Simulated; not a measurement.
# Ionisation energy and size from K²⁺ to Co²⁺

Aim: how ionisation energy and size change along these elements, and how far this level of theory lands from NIST. Each species and its ion are run in their NIST ground configurations.

Program: a radial shooting solver on a logarithmic mesh, Libxc functionals. Level of theory: scalar-relativistic Kohn-Sham, PBE, spin-unpolarised, spherical densities, finite nucleus. These are calculated values, not measurements, unless marked.

### Step 1. The atom as given

| Item | Value |
| --- | --- |
| species | K²⁺, Ca²⁺, Sc²⁺, Ti²⁺, V²⁺, Cr²⁺, Mn²⁺, Fe²⁺, Co²⁺ |
| runs | 18, each species and its next ion |

### Step 2. K²⁺, [Ne] 3s2 3p5

The run's settings:

```text
Z 19
configuration [Ne] 3s2 3p5
relativity scalar-relativistic
functional pbe,pbe
spin unpolarised
nucleus finite rms 3.4349 fm
c 137.035999084
```

### Step 3. K³⁺, [Ne] 3s2 3p4

Settings, as their differences from step 2:

```diff
@@ -1,3 +1,3 @@
 Z 19
-configuration [Ne] 3s2 3p5
+configuration [Ne] 3s2 3p4
 relativity scalar-relativistic
```

### Step 4. Ca²⁺, [Ar]

The run's settings:

```text
Z 20
configuration [Ar]
relativity scalar-relativistic
functional pbe,pbe
spin unpolarised
nucleus finite rms 3.4776 fm
c 137.035999084
```

### Step 5. Ca³⁺, [Ne] 3s2 3p5

Settings, as their differences from step 4:

```diff
@@ -1,3 +1,3 @@
 Z 20
-configuration [Ar]
+configuration [Ne] 3s2 3p5
 relativity scalar-relativistic
```

### Step 6. Sc²⁺, [Ar] 3d1

The run's settings:

```text
Z 21
configuration [Ar] 3d1
relativity scalar-relativistic
functional pbe,pbe
spin unpolarised
nucleus finite rms 3.5459 fm
c 137.035999084
```

### Step 7. Sc³⁺, [Ar]

Settings, as their differences from step 6:

```diff
@@ -1,3 +1,3 @@
 Z 21
-configuration [Ar] 3d1
+configuration [Ar]
 relativity scalar-relativistic
```

### Step 8. Ti²⁺, [Ar] 3d2

The run's settings:

```text
Z 22
configuration [Ar] 3d2
relativity scalar-relativistic
functional pbe,pbe
spin unpolarised
nucleus finite rms 3.5921 fm
c 137.035999084
```

### Step 9. Ti³⁺, [Ar] 3d1

Settings, as their differences from step 8:

```diff
@@ -1,3 +1,3 @@
 Z 22
-configuration [Ar] 3d2
+configuration [Ar] 3d1
 relativity scalar-relativistic
```

### Step 10. V²⁺, [Ar] 3d3

The run's settings:

```text
Z 23
configuration [Ar] 3d3
relativity scalar-relativistic
functional pbe,pbe
spin unpolarised
nucleus finite rms 3.6002 fm
c 137.035999084
```

### Step 11. V³⁺, [Ar] 3d2

Settings, as their differences from step 10:

```diff
@@ -1,3 +1,3 @@
 Z 23
-configuration [Ar] 3d3
+configuration [Ar] 3d2
 relativity scalar-relativistic
```

### Step 12. Cr²⁺, [Ar] 3d4

The run's settings:

```text
Z 24
configuration [Ar] 3d4
relativity scalar-relativistic
functional pbe,pbe
spin unpolarised
nucleus finite rms 3.6452 fm
c 137.035999084
```

### Step 13. Cr³⁺, [Ar] 3d3

Settings, as their differences from step 12:

```diff
@@ -1,3 +1,3 @@
 Z 24
-configuration [Ar] 3d4
+configuration [Ar] 3d3
 relativity scalar-relativistic
```

### Step 14. Mn²⁺, [Ar] 3d5

The run's settings:

```text
Z 25
configuration [Ar] 3d5
relativity scalar-relativistic
functional pbe,pbe
spin unpolarised
nucleus finite rms 3.7057 fm
c 137.035999084
```

### Step 15. Mn³⁺, [Ar] 3d4

Settings, as their differences from step 14:

```diff
@@ -1,3 +1,3 @@
 Z 25
-configuration [Ar] 3d5
+configuration [Ar] 3d4
 relativity scalar-relativistic
```

### Step 16. Fe²⁺, [Ar] 3d6

The run's settings:

```text
Z 26
configuration [Ar] 3d6
relativity scalar-relativistic
functional pbe,pbe
spin unpolarised
nucleus finite rms 3.7377 fm
c 137.035999084
```

### Step 17. Fe³⁺, [Ar] 3d5

Settings, as their differences from step 16:

```diff
@@ -1,3 +1,3 @@
 Z 26
-configuration [Ar] 3d6
+configuration [Ar] 3d5
 relativity scalar-relativistic
```

### Step 18. Co²⁺, [Ar] 3d7

The run's settings:

```text
Z 27
configuration [Ar] 3d7
relativity scalar-relativistic
functional pbe,pbe
spin unpolarised
nucleus finite rms 3.7875 fm
c 137.035999084
```

### Step 19. Co³⁺, [Ar] 3d6

Settings, as their differences from step 18:

```diff
@@ -1,3 +1,3 @@
 Z 27
-configuration [Ar] 3d7
+configuration [Ar] 3d6
 relativity scalar-relativistic
```

**Question.** What will these runs give? Wanted: for each run, species; configuration; Δ-SCF; NIST; −ε(HOMO); its level; widest level; its <r>.

As calculated:

```
species  configuration  Δ-SCF (eV)           NIST (eV)  −ε(HOMO) (eV)  its level  widest level  its <r> (bohr)
    K²⁺   [Ne] 3s2 3p5      46.896  45.803 (semi-emp.)         39.211         3p            3p            1.35
   Ca²⁺           [Ar]      51.259       50.913 (exp.)         43.060         3p            3p            1.26
   Sc²⁺       [Ar] 3d1      24.870       24.757 (exp.)         17.912         3d            3d            1.57
   Ti²⁺       [Ar] 3d2      26.948       27.492 (exp.)         19.680         3d            3d            1.43
    V²⁺       [Ar] 3d3      28.897       29.311 (exp.)         21.317         3d            3d            1.32
   Cr²⁺       [Ar] 3d4      30.748        30.96 (exp.)         22.856         3d            3d            1.23
   Mn²⁺       [Ar] 3d5      32.519        33.67 (exp.)         24.318         3d            3d            1.15
   Fe²⁺       [Ar] 3d6      34.223        30.65 (exp.)         25.717         3d            3d            1.08
   Co²⁺       [Ar] 3d7      35.870    33.5 (semi-emp.)         27.064         3d            3d            1.02
```

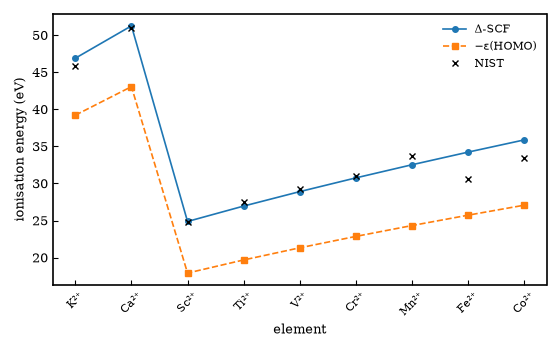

Computed and tabulated ionisation energies along the set.

In words: Reference values: NIST Atomic Spectra Database (exp. measured, semi-emp. semi-empirical, theory a theoretical value adopted there). By these runs, which need not match the measured order, Ca²⁺ holds its electron most tightly (51.259 eV) and Sc²⁺ least (24.870 eV); the widest outer orbital is the 3d of Sc²⁺. The Δ-SCF values miss the measured or semi-empirical entries by +1.6 % in the signed mean; the largest miss is +11.7 % (Fe²⁺). Spin polarisation and multiplet splitting are left out, so open shells lie too high by an amount that depends on their filling.

**Sources of the measured values.**

NIST Atomic Spectra Database reports: ionisation energy of Ca²⁺ 50.9132 eV; ionisation energy of Sc²⁺ 24.7568 eV; ionisation energy of Ti²⁺ 27.4917 eV; ionisation energy of V²⁺ 29.3111 eV; ionisation energy of Cr²⁺ 30.959 ± 0.025 eV; ionisation energy of Mn²⁺ 33.668 ± 0.012 eV; ionisation energy of Fe²⁺ 30.651 ± 0.012 eV.

Cost: 18 timed runs behind this took 0.06 to 0.08 s of wall time each (median 0.08 s), on one thread (processor not recorded).
